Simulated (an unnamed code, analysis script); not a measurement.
# Holding the magnetic moment of Ni

Nickel (Ni), cubic, space group Fm3̄m (No. 225), a = 3.524 Å. The total spin moment was held at a series of values, computed with PBE in the unnamed code (a plane-wave cutoff of 420 eV and 19 × 19 × 19 k-points). The second plot shows the slope dE/dM, which is the magnetic field needed to hold each moment. Energies count from the state without a moment.

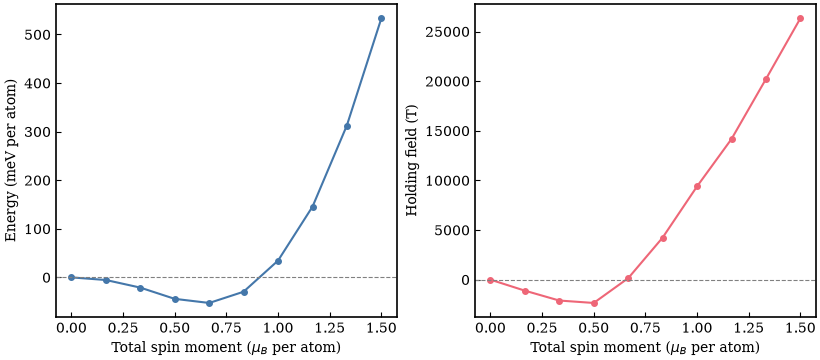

The curve falls from the start: without spin the crystal is unstable towards a moment, as by Stoner's criterion. A run with a free moment settles at 0.66 μB per atom, where the slope vanishes. The lowest point of the curve is 52.7 meV below the state without spin. Holding 1.50 μB would take about 26000 T, far more than any laboratory magnet gives. The real crystal is a ferromagnet.

Measured cost of this study's runs, whether or not they are used above (unnamed code, Ni, 1 atom, k-mesh 19×19×19, cutoff 420 eV), on shared hosts:

| run | level | hardware | runs | wall time |
| --- | --- | --- | --- | --- |
| SCF, from a saved state | PBE, spin-polarised | 2 threads of Arm Neoverse V1 | 1 | 2.4 s |
| SCF | PBE | 1 thread of Arm Neoverse V1 | 2 | 1.9 to 2 s each |
| SCF | PBE, spin-polarised | 1 thread of Arm Neoverse V1 | 13 | 4.3 to 7.8 s each |

Each time is that of one step. Some steps read the files of earlier runs, which need not all be listed here.
